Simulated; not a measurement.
**Run report: CrClO, single-point calculation**

CrClO (6 atoms in the cell), computed with DFT, PBE, dispersion d3bj, plane waves, PAW, Ueff = 6 eV on Cr d, spin-polarised.

The structure derives from a Materials Project entry. Figures and captions count atoms from 1; the log counts them from 0 in places.

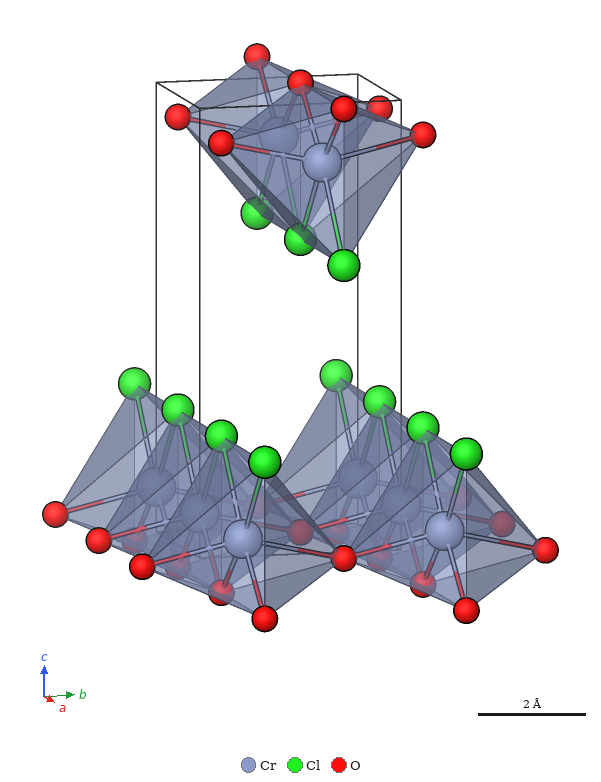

*The structure (polyhedral view of the cell of the calculation, repeated 2 × 1 × 1, seen slightly off an axis; polyhedra are completed across the faces of the cell).*

### Input
```yaml
crystal:
  lattice:
    - [3.2304828011, 0.0, 0.0]
    - [0.0, 3.9063811715, 0.0]
    - [0.0, 0.0, 8.5364491006]
  atoms:
    - { symbol: Cr, position: [0.0, 0.0, 0.1001494772], spin: 2.77 }
    - { symbol: Cr, position: [0.5, 0.5, 0.8998505228], spin: 2.77 }
    - { symbol: Cl, position: [0.0, 0.5, 0.6997430429] }
    - { symbol: Cl, position: [0.5, 0.0, 0.3002569571] }
    - { symbol: O, position: [0.5, 0.0, 0.9519895023] }
    - { symbol: O, position: [0.0, 0.5, 0.0480104977] }
basis:
  ecutwfc: 420
kpoints:
  mp_grid: { grid: [8, 8, 4] }
hamiltonian:
  xc: pbe
  dispersion: d3bj
  hubbard: { sites: [{ species: Cr, l: d, u_eff: 6.0 }], double_counting: amf }
scf:
  occupations: { method: gaussian, width: 0.02 }
  eigensolver: { kind: davidson }
  lower_state_search: "off"
output:
  forces: true
  eigenvalues: true
  stress: true
magnetization:
  spin_polarized: true
```

Hardware: 2 threads of Arm Neoverse V2, 24 GiB of memory available, shared host.

Launch command:
```bash
dft run input.yaml --threads 2 --pin off --max-ram 5120MiB --backend cpu --events-out ev --progress --plain --runs-dir out
```

### Output
```
Cr: projections on atomic orbitals take those of the free atom [Ne] 3s2 3p6 3d5 4s1, of charge +0.00 (hamiltonian.pseudopotentials.projection_atoms); the dataset's partial waves leave at most 7.0e-7 of an orbital's norm unspanned inside its sphere
Cl: projections on atomic orbitals take those of the free atom [Ne] 3s2 3p5, of charge +0.00 (hamiltonian.pseudopotentials.projection_atoms); the dataset's partial waves leave at most 2.1e-7 of an orbital's norm unspanned inside its sphere
O: projections on atomic orbitals take those of the free atom [He] 2s2 2p4, of charge +0.00 (hamiltonian.pseudopotentials.projection_atoms); the dataset's partial waves leave at most 1.9e-8 of an orbital's norm unspanned inside its sphere
Engine: dft, aarch64-unknown-linux-gnu
Pseudopotentials: kind: paw
Pseudopotential: Cr, paw, valence charge 14, recommended cutoff 420 eV (normal), Cr.paw
Pseudopotential: Cl, paw, valence charge 7, recommended cutoff 420 eV (normal), Cl.paw
Pseudopotential: O, paw, valence charge 6, recommended cutoff 420 eV (normal), O.paw
Functional definition: PBE
  parameter kappa = 0.804
  parameter beta = 0.06672455060314922
  exchange = pbe_x(kappa = kappa, mu = beta*pi^2/3)
  correlation = pbe_c(beta = beta)
davidson cushion auto → off  (block headroom 6 ≥ Hubbard manifold empty extent 5; pin scf.eigensolver.cushion to override)
Crystal: 6 atoms, lattice volume = 107.726 Å³
Basis set: ecut = 420 eV, 2119 PW (Γ), exchange–correlation on 48×54×120 points (8 copies of the dense FFT grid, shifted against one another)
Bands: 36, of which v1, the nominal top of the filled ones, is band 27 counted from 1 (26 counted from 0)
Symmetry: 8 space group operations
Space group: Pmmn (ITA 59), of the structure as read, at distance tolerance 4.8e-5 Å
Magnetic group: BNS 59.405 (UNI 503), of the structure as read, at distance tolerance 4.8e-5 Å
k-points: 75 of 256
Non-local potential: Cr, projectors of the file, l = 0: 3, l = 1: 2, l = 2: 3, l = 3: 1
Non-local potential: Cl, projectors of the file, l = 0: 2, l = 1: 2, l = 2: 2
Non-local potential: O, projectors of the file, l = 0: 2, l = 1: 2, l = 2: 1
PAW form: soft (Blöchl's): semilocal exchange-correlation on the pseudo side does not see the compensation charge
PAW one-centre angular grid: Cr, 590 points (default); XC on 64 Gauss nodes
PAW one-centre angular grid: Cl, 110 points (default); XC on 64 Gauss nodes
PAW one-centre angular grid: O, 110 points (default); XC on 64 Gauss nodes
Initial density: superposition of atomic densities (chi_scale 0.1, normalization cell, long waves kept (reshape's long-wave potential 0.83 eV rms))
Starting moments: Σ|m| = 5.54 μB on 2 of 6 sites
Initial wavefunctions: pseudopotential atomic-orbital guess
Functional: x = pbe(κ = 0.804, μ = 0.2195149727645171), c = pbe(β = 0.06672455060314922)
iter 1 solved again at ethr=8.60e-2 eV; its pass at ethr=1.00e-1 eV (dr2=4.65e1 eV) is discarded
SCF iter   1: F=—  HF=-10057.452092 eV  |F-HF|=—  |Δ(HF+E_count)|=         —  Δρ=6.45e-2 (↑6.45e-2 ↓5.23e-2)  dr2=4.63e1  dr2_m=2.90e-1  M=5.719 μB ∫|m|=6.296 μB  β_m=1.00  ethr=8.60e-2  ⟨swp⟩=2.0  Hψ=26160  notcnv=0
preconditioner: auto → none  [metal: Δε(μ)=0.004 eV  Ē_g=9.225 eV  σ=0.020 eV  W_gap=0.11  n_scr=22 (ndim 8)  ℏωp=22.1 eV  f_vac=0.179  D(μ)=3.21/eV (n_scr^D=22)  sad-step TF]
SCF iter   2: F=—  HF=-10056.566874 eV  |F-HF|=—  |Δ(HF+E_count)|=   8.85e-1  Δρ=3.07e-2 (↑3.07e-2 ↓2.23e-2)  dr2=5.92e0  dr2_m=1.27e-1  M=6.000 μB ∫|m|=6.209 μB  β_m=1.00  ethr=8.58e-2  ⟨swp⟩=2.0  Hψ=10801  notcnv=0  defer=1
preconditioner: auto → Resta (q_TF=auto, 2.432 Å⁻¹)  ε∞=5.8  [insulator: Δε(μ)=0.503 eV  Ē_g=10.027 eV  σ=0.020 eV  W_gap=1.00  n_scr=22 (ndim 8)  ℏωp=22.1 eV  f_vac=0.163  D(μ)=0.00/eV (n_scr^D=0)  ε∞_Penn≈5.8]
spin=Collinear: Resta preconditioning applied to the charge; magnetization (m = ρ↑ − ρ↓) channel mixes plain (no charge-response kernel on spin).
SCF iter   3: F=—  HF=-10057.209376 eV  |F-HF|=—  |Δ(HF+E_count)|=   6.43e-1  Δρ=1.86e-2 (↑1.86e-2 ↓1.32e-2)  dr2=2.32e0  dr2_m=2.21e-2  M=6.000 μB ∫|m|=6.067 μB  β_m=0.30  ethr=1.10e-2  ⟨swp⟩=4.1  Hψ=12266  notcnv=0  defer=66
SCF iter   4: F=—  HF=-10057.661660 eV  |F-HF|=—  |Δ(HF+E_count)|=   4.52e-1  Δρ=1.07e-2 (↑8.81e-3 ↓1.07e-2)  dr2=4.53e-1  dr2_m=2.70e-2  M=6.000 μB ∫|m|=6.020 μB  β_m=0.30  ethr=4.30e-3  ⟨swp⟩=4.2  Hψ=13518  notcnv=0  defer=113
SCF iter   5: F=—  HF=-10058.044899 eV  |F-HF|=—  |Δ(HF+E_count)|=   3.83e-1  Δρ=1.14e-2 (↑1.14e-2 ↓3.49e-3)  dr2=1.73e-1  dr2_m=4.01e-2  M=6.000 μB ∫|m|=6.016 μB  β_m=0.30  ethr=8.38e-4  ⟨swp⟩=4.2  Hψ=13115  notcnv=0  defer=131
SCF iter   6: F=—  HF=-10058.323129 eV  |F-HF|=—  |Δ(HF+E_count)|=   2.78e-1  Δρ=1.00e-2 (↑5.01e-3 ↓1.00e-2)  dr2=7.69e-2  dr2_m=4.32e-2  M=6.000 μB ∫|m|=6.021 μB  β_m=0.30  ethr=3.20e-4  ⟨swp⟩=4.6  Hψ=14875  notcnv=0  defer=109
iter 7 solved again at ethr=1.17e-5 eV; its pass at ethr=1.42e-4 eV (dr2=6.29e-3 eV) is discarded
SCF iter   7: F=—  HF=-10058.500990 eV  |F-HF|=—  |Δ(HF+E_count)|=   1.78e-1  Δρ=7.55e-3 (↑7.55e-3 ↓6.16e-3)  dr2=6.33e-3  dr2_m=4.53e-2  M=6.000 μB ∫|m|=6.029 μB  β_m=0.30  ethr=1.17e-5  ⟨swp⟩=2.5  Hψ=24444  notcnv=0  defer=56
SCF iter   8: F=—  HF=-10058.621458 eV  |F-HF|=—  |Δ(HF+E_count)|=   1.20e-1  Δρ=7.90e-3 (↑5.20e-3 ↓7.90e-3)  dr2=9.46e-3  dr2_m=4.19e-2  M=6.000 μB ∫|m|=6.037 μB  β_m=0.30  ethr=1.17e-5  ⟨swp⟩=4.3  Hψ=16613  notcnv=0  defer=26
SCF iter   9: F=—  HF=-10058.693461 eV  |F-HF|=—  |Δ(HF+E_count)|=   7.20e-2  Δρ=5.94e-3 (↑5.94e-3 ↓5.89e-3)  dr2=1.97e-4  dr2_m=3.45e-2  M=6.000 μB ∫|m|=6.045 μB  β_m=0.30  ethr=1.17e-5  ⟨swp⟩=4.2  Hψ=13881  notcnv=0  defer=72
SCF iter  10: F=—  HF=-10058.740708 eV  |F-HF|=—  |Δ(HF+E_count)|=   4.72e-2  Δρ=5.37e-3 (↑5.37e-3 ↓5.32e-3)  dr2=7.63e-5  dr2_m=2.82e-2  M=6.000 μB ∫|m|=6.052 μB  β_m=0.30  ethr=3.64e-7  ⟨swp⟩=4.1  Hψ=16210  notcnv=0  defer=17
SCF iter  11: F=—  HF=-10058.771451 eV  |F-HF|=—  |Δ(HF+E_count)|=   3.07e-2  Δρ=4.77e-3 (↑4.77e-3 ↓4.72e-3)  dr2=3.43e-5  dr2_m=2.23e-2  M=6.000 μB ∫|m|=6.058 μB  β_m=0.30  ethr=1.41e-7  ⟨swp⟩=4.0  Hψ=16216  notcnv=0  defer=1
SCF iter  12: F=—  HF=-10058.791681 eV  |F-HF|=—  |Δ(HF+E_count)|=   2.02e-2  Δρ=4.17e-3 (↑4.16e-3 ↓4.17e-3)  dr2=7.18e-6  dr2_m=1.71e-2  M=6.000 μB ∫|m|=6.064 μB  β_m=0.30  ethr=6.34e-8  ⟨swp⟩=4.2  Hψ=16994  notcnv=0  defer=1
SCF iter  13: F=—  HF=-10058.805128 eV  |F-HF|=—  |Δ(HF+E_count)|=   1.34e-2  Δρ=3.64e-3 (↑3.60e-3 ↓3.64e-3)  dr2=1.52e-5  dr2_m=1.29e-2  M=6.000 μB ∫|m|=6.069 μB  β_m=0.30  ethr=1.33e-8  ⟨swp⟩=5.0  Hψ=17936  notcnv=0  defer=1
SCF iter  14: F=—  HF=-10058.814161 eV  |F-HF|=—  |Δ(HF+E_count)|=   9.03e-3  Δρ=3.22e-3 (↑3.03e-3 ↓3.22e-3)  dr2=5.12e-5  dr2_m=9.65e-3  M=6.000 μB ∫|m|=6.073 μB  β_m=0.30  ethr=1.33e-8  ⟨swp⟩=5.0  Hψ=17842  notcnv=0  defer=1
SCF iter  15: F=—  HF=-10058.820270 eV  |F-HF|=—  |Δ(HF+E_count)|=   6.11e-3  Δρ=2.73e-3 (↑2.61e-3 ↓2.73e-3)  dr2=4.17e-5  dr2_m=7.03e-3  M=6.000 μB ∫|m|=6.077 μB  β_m=0.30  ethr=1.33e-8  ⟨swp⟩=4.5  Hψ=17012  notcnv=0  defer=1
Mixer restart at iter 15: flushing history
spin-set hold released at iteration 15 (site moments contracting): the magnetisation degrees of freedom join the quasi-Newton model from the next iteration; the mixer history was flushed
SCF iter  16: F=—  HF=-10058.824431 eV  |F-HF|=—  |Δ(HF+E_count)|=   4.16e-3  Δρ=2.34e-3 (↑2.21e-3 ↓2.34e-3)  dr2=4.29e-5  dr2_m=5.12e-3  M=6.000 μB ∫|m|=6.080 μB  β_m=0.42  ethr=1.33e-8  ⟨swp⟩=4.7  Hψ=16618  notcnv=0  defer=1
SCF iter  17: F=—  HF=-10058.832521 eV  |F-HF|=—  |Δ(HF+E_count)|=   8.09e-3  Δρ=9.04e-4 (↑8.20e-4 ↓9.04e-4)  dr2=2.82e-5  dr2_m=7.29e-4  M=6.000 μB ∫|m|=6.090 μB  β_m=0.76  ethr=1.33e-8  ⟨swp⟩=5.3  Hψ=21594  notcnv=0  defer=1
SCF iter  18: F=—  HF=-10058.833586 eV  |F-HF|=—  |Δ(HF+E_count)|=   1.06e-3  Δρ=4.34e-5 (↑3.12e-5 ↓4.34e-5)  dr2=2.35e-6  dr2_m=6.42e-7  M=6.000 μB ∫|m|=6.096 μB  β_m=0.88  ethr=1.33e-8  ⟨swp⟩=5.0  Hψ=18886  notcnv=0  defer=1
SCF iter  19: F=—  HF=-10058.833590 eV  |F-HF|=—  |Δ(HF+E_count)|=   3.85e-6  Δρ=2.34e-5 (↑1.67e-5 ↓2.34e-5)  dr2=1.48e-6  dr2_m=8.34e-8  M=6.000 μB ∫|m|=6.095 μB  β_m=0.93  ethr=4.35e-9  ⟨swp⟩=3.6  Hψ=12394  notcnv=0  defer=1
SCF iter  20: F=—  HF=-10058.833590 eV  |F-HF|=—  |Δ(HF+E_count)|=   2.48e-7  Δρ=1.96e-5 (↑1.43e-5 ↓1.96e-5)  dr2=9.22e-7  dr2_m=3.38e-8  M=6.000 μB ∫|m|=6.096 μB  β_m=0.83  ethr=2.75e-9  ⟨swp⟩=3.8  Hψ=11895  notcnv=0  defer=1
SCF iter  21: F=—  HF=-10058.833590 eV  |F-HF|=—  |Δ(HF+E_count)|=   1.39e-8  Δρ=8.02e-6 (↑8.02e-6 ↓6.98e-6)  dr2=1.83e-7  dr2_m=6.21e-9  M=6.000 μB ∫|m|=6.096 μB  β_m=0.71  ethr=1.71e-9  ⟨swp⟩=3.0  Hψ=10730  notcnv=0  defer=1
SCF iter  22: F=-10058.833590 eV  HF=-10058.833590 eV  |F-HF|=6.04e-10  |Δ(HF+E_count)|=   2.42e-8  Δρ=1.83e-6 (↑1.83e-6 ↓1.83e-6)  dr2=7.40e-9  dr2_m=1.34e-9  M=6.000 μB ∫|m|=6.096 μB  ethr=3.39e-10  ⟨swp⟩=2.8  Hψ=10181  notcnv=0  defer=1
SCF 1 converged in 22 iterations: F = -10058.833590 eV  dr2 = 7.40e-9
  Residual-converged pass: ⟨swp⟩=2.9  Hψ=10358  notcnv=0  max |occ|·‖R‖ = 6.6e-6 eV (tolerance 6.7e-6 eV)  dr2=6.40e-9  dr2_m=1.53e-9  dr2_onsite=6.60e-9  max |Δocc| = 0.0e0
  greatest PAW one-centre occupation: 1.000 electrons in one spin orbital (limit 2), on the Cr atom at site 1 (counted from 0), in its partial waves of l = 0
```

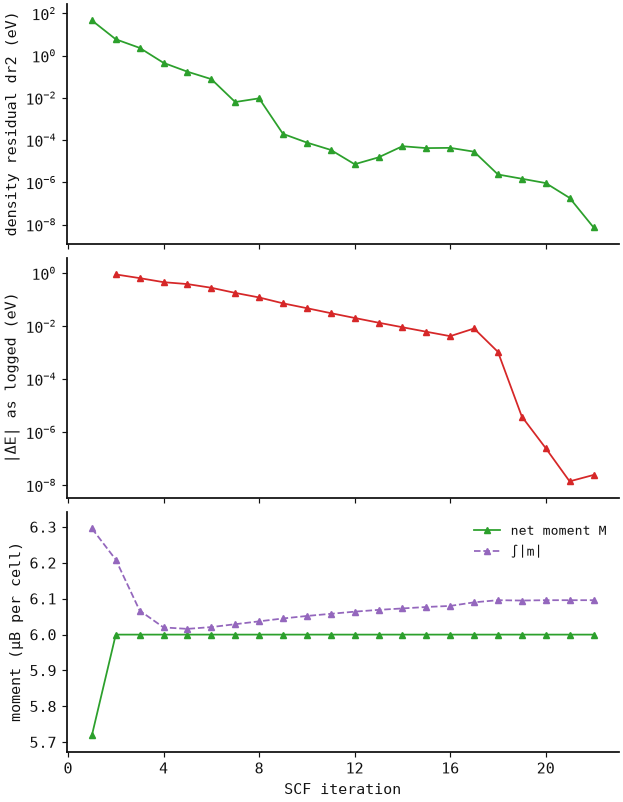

*Convergence of the self-consistent field: density residual dr2, size of the energy change and magnetic moment against the SCF iteration.*

The residual falls unevenly and jumps up by a factor of two or more 2 times on the way down. The net moment goes from 5.7 to 6.0 μB per cell.

```
SCF converged after 22 iterations
Magnetization: 6.0000 μB (30.0000 up, 24.0000 down)
Absolute magnetization: 6.1096 μB (∫|ρ↑−ρ↓|, with the PAW one-centre terms)
Spin contamination: 0.1481 ħ² per cell (⟨S²⟩ above its minimum at these occupations)
Per-site moments (μB) at R_I (Å): [(2.065305041243085, 0.826344811371857), (2.0653050412430844, 0.826344811371857), (0.14465691119999513, 0.9697678502795067), (0.144656911199995, 0.9697678502795065), (0.27194667069461526, 0.826344811371857), (0.27194667069461526, 0.826344811371857)]
Free energy (F): -10058.833590 eV
Harris-Foulkes:  -10058.833590 eV  (|F-HF|=6.04e-10)
Internal energy: -10058.833590 eV  (E = F + TS)
E sigma→0 (E₀):  -10058.833590 eV
Fermi energy:    5.618269 eV
--- Per-component energies (eV) ---
  E_band       = -759.585004
  E_kinetic    = 1348.838030
  E_local      = -9358.588963  (includes V_loc(G=0)·N_el)
  E_nonlocal   = 313.379630
  E_hartree    = 4135.245819
  E_xc         = -637.195858
  E_vxc        = -783.148403  (∫ρ·V_xc dr)
  E_hubbard    = -4.948467  (on-site DFT+U / exact-exchange correction)
  E_vhub       = -9.896929  (the Hubbard potential's part of the band-sum identity)
  E_paw        = -4024.623382  (= ΣΔE_a)
  E_vpaw       = -540.666966  (= ΣTr[D̂ρ^β])
  E_aug_tail   = 0.005698  (compensation charges beyond the density's cutoff)
  E_ewald      = -1829.865607
  E_disp       = -1.080489  (pairwise vdW)
  E_smearing   = -0.000000  (= −TS)
  E_closure    = 0.000000  (closes the sum)
  Σ components = -10058.833590   (vs F -10058.833590, Δ=0.00e0)
DFT+U double counting: amf (around mean field; hamiltonian.hubbard.double_counting)
--- Forces (eV/Å), atoms counted from 1 ---
  atom   1  Cr     0.00000000     0.00000000    -0.13308022
  atom   2  Cr    -0.00000000     0.00000000     0.13308022
  atom   3  Cl     0.00000000     0.00000000     0.00117607
  atom   4  Cl    -0.00000000     0.00000000    -0.00117607
  atom   5  O     -0.00000000     0.00000000    -0.03673044
  atom   6  O      0.00000000     0.00000000     0.03673044
  max |Σ_I F_I| component: 0.00e0 eV/Å
--- Stress (GPa, compression-positive) ---
       -1.707554       0.000000       0.000000
        0.000000      -0.659309       0.000000
        0.000000       0.000000      -1.245507
  P = ⅓ Tr σ = -1.2041 GPa (-12.041 kbar)
--- Band table (eV; the first three rows and the last of 150) ---
  k-point 0 ↑: bands = ["-67.8313", "-67.8181", "-39.2120", "-39.1547", "-39.1444", "-39.1427", "-39.1082", "-39.0976", "-14.0412", "-12.4932", "-9.8302", "-9.7855", "-1.5768", "-1.3632", "0.0578", "0.6775", "1.3956", "1.5922", "1.8293", "2.1278", "2.1617", "2.3347", "2.5447", "2.5696", "2.8377", "3.0784", "3.4744", "3.6237", "4.2285", "4.5756", "8.7609", "9.1248", "9.2979", "9.3674", "10.1833", "12.1922"]
  k-point 1 ↑: bands = ["-67.8313", "-67.8180", "-39.2120", "-39.1547", "-39.1444", "-39.1427", "-39.1082", "-39.0976", "-14.0412", "-12.4935", "-9.8639", "-9.7504", "-1.5769", "-1.3927", "0.1030", "0.6773", "1.3870", "1.5922", "1.9196", "2.1509", "2.1589", "2.3347", "2.4293", "2.5595", "2.8440", "3.0945", "3.4599", "3.5943", "4.1939", "4.6059", "8.7434", "9.1410", "9.3083", "9.3597", "10.4622", "11.9132"]
  k-point 2 ↑: bands = ["-67.8314", "-67.8179", "-39.2120", "-39.1547", "-39.1444", "-39.1427", "-39.1082", "-39.0976", "-14.0412", "-12.4938", "-9.8835", "-9.7295", "-1.5770", "-1.4207", "0.1464", "0.6773", "1.3788", "1.5922", "2.1468", "2.1562", "2.1749", "2.1780", "2.3347", "2.5487", "2.8478", "3.1119", "3.4442", "3.5671", "4.1638", "4.6318", "8.7299", "9.1531", "9.3248", "9.3460", "11.0406", "11.3025"]
  k-point 74 ↓: bands = ["-65.2948", "-65.2948", "-36.8146", "-36.8146", "-36.6557", "-36.6557", "-36.6030", "-36.6030", "-12.5862", "-12.5862", "-9.1578", "-9.1578", "-0.8680", "-0.8680", "0.6899", "0.6899", "1.3372", "1.3372", "1.5996", "1.5996", "1.8110", "1.8110", "3.0042", "3.0042", "6.9922", "6.9922", "7.9503", "7.9503", "8.0152", "8.0152", "8.2426", "8.2426", "8.5940", "8.5940", "12.9695", "12.9695"]
Occupation matrices written to [file]
```

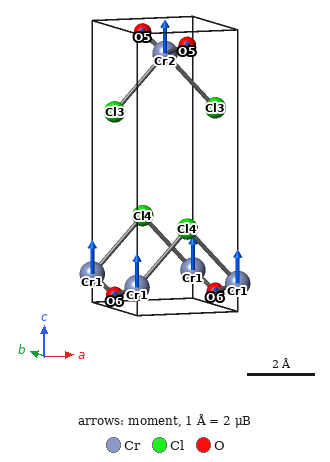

*Magnetic moments of the sites as blue arrows (ball-and-stick view of the cell of the calculation, seen slightly off an axis; atoms are numbered from 1 in the order of the input); small moments hardly show. The run is collinear, so the axis drawn is arbitrary.*

Site moments: Cr1, Cr2 (2.07 μB); O5, O6 (0.27 μB); Cl3, Cl4 (0.14 μB). They are counted near the atoms and needn't add up to the moment of the cell.

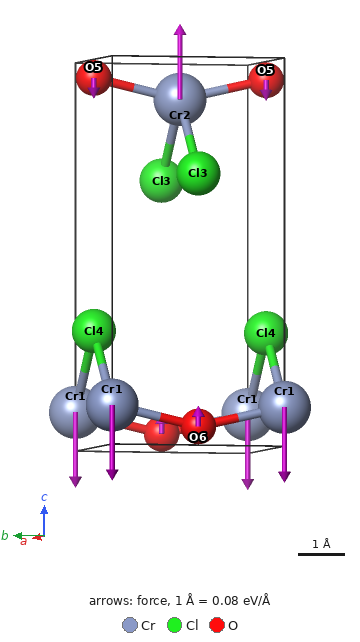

*Forces on the atoms as pink arrows (ball-and-stick view of the cell of the calculation, seen at an oblique angle; atoms are numbered from 1 in the order of the input); the smallest are left out.*

The largest act on Cr1, Cr2 (0.13 eV/Å). The geometry is not a stationary point of this energy.

### Key numbers

| quantity | value |
| --- | --- |
| outcome | converged |
| space group (tolerance 0.01 Å) | Pmmn (59) |
| electrons treated | 54 |
| free energy | −10058.8336 eV |
| Fermi energy | 5.618 eV |
| gap on the k-point mesh | 1.97 eV |
| net moment of the cell | 6.00 μB |
| integrated absolute moment | 6.11 μB |
| pressure | −1.20 GPa |
| largest force (length of the vector) | 0.133 eV/Å |
| wall time | 58 s (CPU time 1.9 min) |
| peak memory | 0.77 GiB |

Settings chosen away from the usual ones: scf.eigensolver.kind set to davidson; hamiltonian.hubbard set to {"sites": [{"species": "Cr", "l": "d", "u_eff": 6.0}], "double_counting": "amf"}; scf.lower_state_search set to off.
